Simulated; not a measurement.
# Sensitivity of the G0W0 gap of KMgF3 (Pm-3m)

Aim: change settings of a G0W0 run on KMgF3 (Pm-3m) and see what moves.

Program: an electronic-structure code. Level of theory: G0W0 on PBE, plane waves, PAW; PAW set soft_1. Results are calculated unless marked as measured.

## 1. Starting point

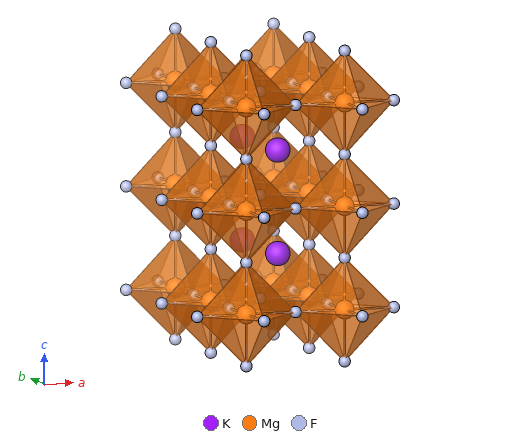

The cell as given, slightly off an axis (potassium purple, magnesium orange, fluorine light blue). 1×2×2 cells are drawn. Some periodic images of atoms are drawn too.

The cell and positions come from the Crystallography Open Database and are kept as given unless a step says otherwise.

## 2. The base run: 4×4×4 mesh, 143 empty bands, screening to 100 eV, PAW set soft_1 files

G0W0 replaces the xc potential by the self-energy, built once from these orbitals. Only a window of levels is corrected, while the sums run over the empty bands that the input names. This step takes PAW set soft_1 files.

input.yaml

```yaml
crystal:
  lattice:
    - [3.9859, 0.0, 0.0]
    - [0.0, 3.9859, 0.0]
    - [0.0, 0.0, 3.9859]
  atoms:
    - { symbol: K, position: [0.5, 0.5, 0.5] }
    - { symbol: Mg, position: [0.0, 0.0, 0.0] }
    - { symbol: F, position: [0.5, 0.0, 0.0] }
    - { symbol: F, position: [0.0, 0.5, 0.0] }
    - { symbol: F, position: [0.0, 0.0, 0.5] }
kpoints:
  mp_grid: { grid: [4, 4, 4] }
hamiltonian:
  xc: pbe
  pseudopotentials: { kind: paw, paw: { folder: soft_1 } }
scf:
  occupations: { method: fixed }
gw:
  n_empty_bands: 143
  ecut_chi: 100
  qp_bands: [v2, c2]
  qp_kpoints: band_edges
  screening: { model: contour_deformation }
```

Command:

```console
> dft run input.yaml --threads 3 --pin off --max-ram 92160MiB --backend cuda --events-out ev --progress --plain --runs-dir out --devices 1 --max-vram 13GiB
```

Numbers of over 12 decimals in the logs are rounded to 6 here.

Log:

```text
GPUs: using 1 of 1 available (devices: 1).
Engine: dft, x86_64-unknown-linux-gnu
Pseudopotentials: kind: paw
Pseudopotential: K, paw, valence charge 9, recommended cutoff 420 eV (normal), soft_1/K.paw
Pseudopotential: Mg, paw, valence charge 10, recommended cutoff 420 eV (normal), soft_1/Mg.paw
Pseudopotential: F, paw, valence charge 7, recommended cutoff 420 eV (normal), soft_1/F.paw
Functional definition: PBE
  parameter kappa = 0.804
  parameter beta = 0.066725
  exchange = pbe_x(kappa = kappa, mu = beta*pi^2/3)
  correlation = pbe_c(beta = beta)
device memory: the entry about to start is reckoned to put 0.6 GiB on a device that reports 32.1 GiB free (of which the cap on the GPU budget leaves the run 13.0 GiB)
GPU FFT provider: cuFFT
GPU libraries: cuBLAS 13.8.2, cuFFT 12.4.0, cuSOLVER 12.3.4
Crystal: 5 atoms, lattice volume = 63.326 Å³
Basis set: ecut = 420 eV, 1237 PW (Γ)
Bands: 25, of which v1, the nominal top of the filled ones, is band 20 counted from 1 (19 counted from 0)
Symmetry: 48 space group operations
Space group: Pm-3m (ITA 221), of the structure as read, at distance tolerance 4.0e-5 Å
k-points: 10 of 64
Non-local potential: K, projectors of the file, l = 0: 3, l = 1: 2, l = 2: 2
Non-local potential: Mg, projectors of the file, l = 0: 3, l = 1: 2, l = 2: 1
Non-local potential: F, projectors of the file, l = 0: 2, l = 1: 2, l = 2: 1
PAW form: soft (Blöchl's): semilocal exchange-correlation on the pseudo side does not see the compensation charge
PAW one-centre angular grid: K, 110 points (default); XC on 64 Gauss nodes
PAW one-centre angular grid: Mg, 110 points (default); XC on 64 Gauss nodes
PAW one-centre angular grid: F, 110 points (default); XC on 64 Gauss nodes
Initial density: superposition of atomic densities (chi_scale 0.1, normalization cell, long waves kept (reshape's long-wave potential 0.00 eV rms))
Initial wavefunctions: pseudopotential atomic-orbital guess
GPU buffer pool allocated for 19683 grid points (all kernels)
GPU transforms: local potential and band sums: pruned to the plane-wave sphere, on 27×27×27
Functional: x = pbe(κ = 0.804, μ = 0.219515), c = pbe(β = 0.066725)
SCF iter   1: F=—  HF=-5897.934082 eV  |F-HF|=—  |Δ(HF+E_count)|=         —  Δρ=1.38e-1  dr2=9.73e0  ethr=3.10e-3  ⟨swp⟩=4.0  Hψ=1100  notcnv=0  defer=14
preconditioner: auto → Resta (q_TF=auto, 2.527 Å⁻¹)  ε∞=3.6  [insulator: Δε(μ)=4.860 eV  Ē_g=15.867 eV  n_scr=18 (ndim 8)  ℏωp=25.6 eV  f_vac=0.000  ε∞_Penn≈3.6]
SCF iter   2: F=—  HF=-5895.012631 eV  |F-HF|=—  |Δ(HF+E_count)|=    2.92e0  Δρ=4.81e-2  dr2=1.22e0  ethr=3.10e-3  ⟨swp⟩=3.1  Hψ=593  notcnv=0  defer=23
SCF iter   3: F=—  HF=-5894.765576 eV  |F-HF|=—  |Δ(HF+E_count)|=   2.47e-1  Δρ=2.09e-2  dr2=3.30e-1  ethr=3.05e-3  ⟨swp⟩=3.0  Hψ=540  notcnv=0  defer=14
[...]
NSCF: frozen V_eff on 10 k-points
G₀W₀ screening: q 1/10
[... further progress lines ...]
SCF converged after 8 iterations
Free energy (F): -5894.704414 eV
Harris-Foulkes:  -5894.704414 eV  (|F-HF|=2.02e-8)
Internal energy: -5894.704414 eV  (E = F + TS)
E sigma→0 (E₀):  -5894.704414 eV
Fermi energy:    2.822569 eV
--- Per-component energies (eV) ---
  E_band       = -501.006003
  E_kinetic    = 925.286130
  E_local      = -3841.534555  (includes V_loc(G=0)·N_el)
  E_nonlocal   = 468.976609
  E_hartree    = 1369.488562
  E_xc         = -396.727617
  E_vxc        = -500.781031  (∫ρ·V_xc dr)
  E_paw        = -1698.557859  (= ΣΔE_a)
  E_vpaw       = -291.933820  (= ΣTr[D̂ρ^β])
  E_aug_tail   = 0.001871  (compensation charges beyond the density's cutoff)
  E_ewald      = -2721.637555
  E_smearing   = -0.000000  (= −TS)
  E_closure    = 0.000000  (closes the sum)
  Σ components = -5894.704414   (vs F -5894.704414, Δ=0.00e0)
--- Band table (eV; the first three rows and the last of 10) ---
  k-point 0: bands = [... 16 lower, 2.1982, 2.5020, 2.5020, 2.5020, 10.1564, 12.9138, 12.9138, 15.0379, ... 1 higher]
  k-point 1: bands = [... 16 lower, 2.0846, 2.0846, 2.3972, 2.3972, 11.1709, 13.4064, 13.4736, 15.2940, ... 1 higher]
  k-point 2: bands = [... 16 lower, 1.9636, 1.9636, 2.2949, 2.2949, 12.9551, 13.2981, 13.9407, 15.6006, ... 1 higher]
  k-point 9: bands = [... 16 lower, 1.7167, 2.8226, 2.8226, 2.8226, 13.2845, 13.2845, 13.2845, 16.7871, ... 1 higher]
--- G₀W₀: contour deformation, 5 samples at zero and on the imaginary axis and 2 off it, 64 q-points, 143 empty bands' worth ---
  eigenvalues of the whole cell's RPA ε∞ on this k-mesh (on a slab, of 1 + 4πα/V) = 2.0156, 2.0156, 2.0156; static W/v taken at q = 0 is 0.496119
  bands read: the sum over 163 bands ends inside a degenerate multiplet in 4 slots, whose members it reads at an even weight; the widest, k=0: bands 163 to 165 (counted from 1) at 1/3 each
  gw.qp_kpoints: band_edges: 10 of 10 stored k-points solved, in 1 pass; an edge of the gap read off the rows below is read off those points alone
    ik  band        ε_KS         Σx   Σc(E_QP)       V_xc       Z   E_QP_lin       E_QP  E_QP is
     0    19      2.5020   -31.8158     5.3776   -24.0067  0.8150     0.0201     0.0705  root
     0    20      2.5020   -31.8158     5.3776   -24.0067  0.8150     0.0201     0.0705  root
     0    21     10.1564    -7.2035    -3.2905   -11.8817  0.8916    11.5519    11.5442  root
     0    22     12.9138    -5.0359    -3.4188   -10.4619  0.8912    14.9400    14.9209  root
     1    19      2.3972   -31.6275     5.3911   -23.7754  0.8145    -0.1163    -0.0638  root
     1    20      2.3972   -31.6275     5.3911   -23.7754  0.8145    -0.1163    -0.0638  root
     1    21     11.1709    -8.1451    -3.2225   -12.9044  0.8861    12.7177    12.7077  root
     1    22     13.4064    -5.8786    -3.4062   -11.4573  0.8867    15.6024    15.5790  root
[...]
9    19      2.8226   -32.0704     5.4937   -24.1569  0.8133     0.3523     0.4027  root
     9    20      2.8226   -32.0704     5.4937   -24.1569  0.8133     0.3523     0.4027  root
     9    21     13.2845    -6.2326    -3.5404   -11.9028  0.8876    15.4364    15.4144  root
     9    22     13.2845    -6.2326    -3.5404   -11.9028  0.8876    15.4364    15.4144  root
```

Run time: 11 s. Hardware: 1 × NVIDIA H100 80GB HBM3 (shared by 6 runs) with 3 threads of AMD EPYC 7R13 (Zen 3), shared host; peak memory 1 GiB; 11 s of CPU time.

In the SCF lines HF is the Harris–Foulkes energy and dr2 the Hartree energy of the density residual, in eV; the loop may stop once dr2 is under the threshold and the program's other checks hold. Hψ counts applications of the Hamiltonian.

Numbers from this step:

| Property | Result |
| --- | --- |
| bands summed | 163 |
| RPA ε∞ on this mesh (eigenvalues) | 2.016, 2.016, 2.016 |
| plane waves in the screening matrix | 147 |
| q-points in the mesh | 64 |
| G0W0 gap on the mesh | 11.14 eV |
| k of the valence top | -0.5, -0.5, -0.5 |
| k of the conduction bottom | 0, 0, 0 |
| starting gap on the mesh | 7.334 eV |
| Z at the valence top | 0.8133 |
| Z at the conduction bottom | 0.8916 |
| least direct G0W0 gap on the computed points | 11.47 eV |

The gap on the mesh goes from 7.33 eV to 11.14 eV, a correction of +3.81 eV. Between the two edge states, bare exchange in place of the xc potential would open the gap by 12.59 eV, and correlation takes back 8.78 eV.

## 3. Variant: potentials

Other atomic data (norm-conserving) test the pseudisation: the cutoff goes from 420 to 1320 eV, with the same valence electrons.

This step: G0W0 on PBE, plane waves, norm-conserving pseudopotentials.

input.yaml: that of step 2 with these lines changed.

```diff
@@ -15,3 +15,3 @@
   xc: pbe
-  pseudopotentials: { kind: paw, paw: { folder: soft_1 } }
+  pseudopotentials: { kind: nc }
 scf:
```

Log:

```text
GPUs: using 1 of 1 available (devices: 1).
[...]
GPU FFT provider: cuFFT
GPU libraries: cuBLAS 13.8.2, cuFFT 12.4.0, cuSOLVER 12.3.4
Crystal: 5 atoms, lattice volume = 63.326 Å³
Basis set: ecut = 1320 eV, 6931 PW (Γ)
Bands: 25, of which v1, the nominal top of the filled ones, is band 20 counted from 1 (19 counted from 0)
[... 1 set-up line as in the run before ...]
[...]
k-points: 10 of 64
[...]
GPU buffer pool allocated for 110592 grid points (all kernels)
[...]
SCF iter   1: F=—  HF=-4448.293597 eV  |F-HF|=—  |Δ(HF+E_count)|=         —  Δρ=1.52e-1  dr2=1.05e1  ethr=3.10e-3  ⟨swp⟩=6.6  Hψ=1191  notcnv=0  defer=22
[...]
SCF iter   8: F=-4444.139964 eV  HF=-4444.139964 eV  |F-HF|=1.38e-8  |Δ(HF+E_count)|=   5.71e-8  Δρ=7.54e-6  dr2=1.49e-8  ethr=2.50e-10  ⟨swp⟩=10.3  Hψ=1416  notcnv=0
SCF 1 converged in 8 iterations: F = -4444.139964 eV  dr2 = 1.49e-8
[...]
0    19      2.5597   -31.8313     5.3818   -24.0081  0.8147     0.0672     0.1183  root
     0    20      2.5597   -31.8313     5.3818   -24.0081  0.8147     0.0672     0.1183  root
     0    21     10.1954    -7.1444    -3.2991   -11.8174  0.8914    11.5769    11.5693  root
     0    22     12.9615    -5.0300    -3.4625   -10.4575  0.8906    14.9448    14.9265  root
     1    19      2.4547   -31.6430     5.3951   -23.7783  0.8142    -0.0680    -0.0149  root
     1    20      2.4547   -31.6430     5.3951   -23.7783  0.8142    -0.0680    -0.0149  root
     1    21     11.2103    -8.0884    -3.2312   -12.8417  0.8859    12.7422    12.7324  root
     1    22     13.4543    -5.8744    -3.4526   -11.4544  0.8861    15.6043    15.5818  root
[...]
9    19      2.8812   -32.0815     5.4968   -24.1566  0.8130     0.4021     0.4530  root
     9    20      2.8812   -32.0815     5.4968   -24.1566  0.8130     0.4021     0.4530  root
     9    21     13.3269    -6.2144    -3.5802   -11.8908  0.8871    15.4442    15.4229  root
     9    22     13.3269    -6.2144    -3.5802   -11.8908  0.8871    15.4442    15.4229  root
[key lines of the parts left out:]
SCF converged after 8 iterations
Free energy (F): -4444.139964 eV
Fermi energy:    2.881196 eV
```

It took 17 s on 1 × NVIDIA H100 80GB HBM3 (shared by 6 runs) with 3 threads; peak memory 1.3 GiB; 19 s of CPU time.

The G0W0 gap on the mesh is 11.116 eV.

Against the base:

```csv
setting,base,variant
files,PAW set soft_1,norm-conserving
```

```csv
quantity,variant,base
starting gap on the mesh,7.314,7.334
G0W0 gap on the mesh,11.116,11.142
least direct G0W0 gap on the computed points,11.451,11.474
Z at the valence top,0.813,0.813
Z at the conduction bottom,0.891,0.892
```

## 4. Variant: potentials

This step: G0W0 on PBE, plane waves, PAW.

input.yaml: that of step 3 with these lines changed.

```diff
@@ -15,3 +15,3 @@
   xc: pbe
-  pseudopotentials: { kind: nc }
+  pseudopotentials: { kind: paw, source: dft }
 scf:
```

Log:

```text
GPUs: using 1 of 1 available (devices: 1).
[...]
GPU FFT provider: cuFFT
GPU libraries: cuBLAS 13.8.2, cuFFT 12.4.0, cuSOLVER 12.3.4
Crystal: 5 atoms, lattice volume = 63.326 Å³
Basis set: ecut = 1050 eV, 4945 PW (Γ)
Bands: 25, of which v1, the nominal top of the filled ones, is band 20 counted from 1 (19 counted from 0)
[... 1 set-up line as in the run before ...]
[...]
k-points: 10 of 64
[...]
GPU buffer pool allocated for 91125 grid points (all kernels)
[...]
SCF iter   1: F=—  HF=-5898.440603 eV  |F-HF|=—  |Δ(HF+E_count)|=         —  Δρ=1.46e-1  dr2=1.03e1  ethr=3.10e-3  ⟨swp⟩=5.0  Hψ=1081  notcnv=0  defer=20
[...]
SCF iter   8: F=-5894.547482 eV  HF=-5894.547482 eV  |F-HF|=2.39e-8  |Δ(HF+E_count)|=   1.13e-6  Δρ=7.96e-6  dr2=2.91e-8  ethr=2.50e-10  ⟨swp⟩=10.3  Hψ=1269  notcnv=0
SCF 1 converged in 8 iterations: F = -5894.547482 eV  dr2 = 2.91e-8
[...]
0    19      2.4846   -31.8154     5.3699   -24.0002  0.8148    -0.0119     0.0393  root
     0    20      2.4846   -31.8154     5.3699   -24.0002  0.8148    -0.0119     0.0393  root
     0    21     10.1278    -7.1480    -3.2938   -11.8181  0.8915    11.5118    11.5042  root
     0    22     12.8943    -5.0306    -3.4666   -10.4572  0.8907    14.8725    14.8544  root
     1    19      2.3794   -31.6282     5.3833   -23.7713  0.8143    -0.1474    -0.0942  root
     1    20      2.3794   -31.6282     5.3833   -23.7713  0.8143    -0.1474    -0.0942  root
     1    21     11.1430    -8.0924    -3.2268   -12.8431  0.8860    12.6768    12.6669  root
     1    22     13.3873    -5.8739    -3.4577   -11.4533  0.8862    15.5313    15.5090  root
[...]
9    19      2.8035   -32.0685     5.4857   -24.1495  0.8131     0.3191     0.3702  root
     9    20      2.8035   -32.0685     5.4857   -24.1495  0.8131     0.3191     0.3702  root
     9    21     13.2600    -6.2219    -3.5820   -11.8963  0.8872    15.3736    15.3524  root
     9    22     13.2600    -6.2219    -3.5820   -11.8963  0.8872    15.3736    15.3524  root
[key lines of the parts left out:]
SCF converged after 8 iterations
Free energy (F): -5894.547482 eV
Fermi energy:    2.803473 eV
```

Run time: 15 s. Hardware: 1 × NVIDIA H100 80GB HBM3 (shared by 6 runs) with 3 threads; peak memory 1.2 GiB.

The G0W0 gap on the mesh is 11.134 eV.

Against the base:

```csv
setting,base,variant
files,PAW set soft_1,hard PAW
```

| quantity | variant | base |
| --- | --- | --- |
| starting gap on the mesh | 7.324 | 7.334 |
| G0W0 gap on the mesh | 11.134 | 11.142 |
| least direct G0W0 gap on the computed points | 11.465 | 11.474 |
| Z at the valence top | 0.813 | 0.813 |
| Z at the conduction bottom | 0.892 | 0.892 |

## 5. Variant: frequency model

A plasmon pole stands in for the full frequency dependence of the screening; this run shows what that costs in accuracy.

This step: G0W0 on PBE, plane waves, PAW; PAW set soft_1.

input.yaml: that of step 4 with these lines changed.

```diff
@@ -15,3 +15,3 @@
   xc: pbe
-  pseudopotentials: { kind: paw, source: dft }
+  pseudopotentials: { kind: paw, paw: { folder: soft_1 } }
 scf:
@@ -23,2 +23,2 @@
   qp_kpoints: band_edges
-  screening: { model: contour_deformation }
+  screening: { model: godby_needs }
```

Log:

```text
GPUs: using 1 of 1 available (devices: 1).
[...]
GPU FFT provider: cuFFT
GPU libraries: cuBLAS 13.8.2, cuFFT 12.4.0, cuSOLVER 12.3.4
Crystal: 5 atoms, lattice volume = 63.326 Å³
Basis set: ecut = 420 eV, 1237 PW (Γ)
Bands: 25, of which v1, the nominal top of the filled ones, is band 20 counted from 1 (19 counted from 0)
[... 1 set-up line as in the run before ...]
[...]
k-points: 10 of 64
[...]
GPU buffer pool allocated for 19683 grid points (all kernels)
[...]
SCF iter   1: F=—  HF=-5897.934082 eV  |F-HF|=—  |Δ(HF+E_count)|=         —  Δρ=1.38e-1  dr2=9.73e0  ethr=3.10e-3  ⟨swp⟩=4.0  Hψ=1100  notcnv=0  defer=14
[...]
SCF iter   8: F=-5894.704414 eV  HF=-5894.704414 eV  |F-HF|=2.02e-8  |Δ(HF+E_count)|=   8.34e-7  Δρ=4.99e-6  dr2=1.54e-8  ethr=2.50e-10  ⟨swp⟩=9.2  Hψ=1117  notcnv=0
SCF 1 converged in 8 iterations: F = -5894.704414 eV  dr2 = 1.54e-8
[...]
0    19      2.5020   -31.8158     5.3590   -24.0067  0.8256     0.0201     0.0519  root
     0    20      2.5020   -31.8158     5.3590   -24.0067  0.8256     0.0201     0.0519  root
     0    21     10.1564    -7.2035    -3.2864   -11.8817  0.8964    11.5535    11.5483  root
     0    22     12.9138    -5.0359    -3.4012   -10.4619  0.8992    14.9501    14.9386  root
     1    19      2.3972   -31.6275     5.3695   -23.7754  0.8254    -0.1190    -0.0854  root
     1    20      2.3972   -31.6275     5.3695   -23.7754  0.8254    -0.1190    -0.0854  root
     1    21     11.1709    -8.1451    -3.2124   -12.9044  0.8916    12.7243    12.7178  root
     1    22     13.4064    -5.8786    -3.3801   -11.4573  0.8954    15.6186    15.6050  root
[...]
9    19      2.8226   -32.0704     5.4771   -24.1569  0.8237     0.3533     0.3861  root
     9    20      2.8226   -32.0704     5.4771   -24.1569  0.8237     0.3533     0.3861  root
     9    21     13.2845    -6.2326    -3.5154   -11.9028  0.8953    15.4525    15.4394  root
     9    22     13.2845    -6.2326    -3.5154   -11.9028  0.8953    15.4525    15.4394  root
[key lines of the parts left out:]
SCF converged after 8 iterations
Free energy (F): -5894.704414 eV
Fermi energy:    2.822569 eV
```

It took 12 s on 1 × NVIDIA H100 80GB HBM3 (shared by 6 runs) with 3 threads; peak memory 1.1 GiB.

The G0W0 gap on the mesh is 11.162 eV.

Against the base:

| setting | base | variant |
| --- | --- | --- |
| frequency model | contour deformation | plasmon pole |

```
                                    quantity  variant    base
                    starting gap on the mesh    7.334   7.334
                        G0W0 gap on the mesh   11.162  11.142
least direct G0W0 gap on the computed points   11.496  11.474
                        Z at the valence top    0.824   0.813
                  Z at the conduction bottom    0.896   0.892
```

## 6. Summary of results

| Quantity | Value |
| --- | --- |
| base | 11.14 eV, 11 s |
| potentials | 11.12 eV, 17 s |
| potentials | 11.13 eV, 15 s |
| frequency model | 11.16 eV, 12 s |

Potentials: the gap moves by −0.03 eV (the plane-wave cutoff goes from 420 to 1320 eV). Potentials: the gap moves by −0.01 eV (the plane-wave cutoff goes from 420 to 1050 eV). Frequency model: the gap moves by +0.02 eV. All runs here use a coarse mesh and modest cutoffs; they test settings and are not final values. The 4×4×4 mesh is coarse for this cell (its supercell is 16 Å along the shortest edge). The RPA ε∞ on it, from the PBE start, is 2.02; such meshes misread the long-range screening, most where the gap is narrow. This is the ideal cubic cell; many perovskites, halides above all, are cubic only on average, and local tilts or off-centring can widen the gap.

[Paths, hosts, dates, memory and timing lines, banners, echoed tables and standing remarks are left out of the program output.]

[Logs are printed without paths, hosts, clocks, repeated set-up lines and the standing remarks that a program may print on its own settings, such as how far it seeks lower states.]

[Runs of the session that timed out or met a known fault of the program may be left out.]

[Cells called generated may have been cut or substituted from an entry of the Crystallography Open Database or the Materials Project.]

[Hosts, paths, dates, database ids (printed as entryN), source tags and the programs' standing remarks are cut or masked in the printed files.]
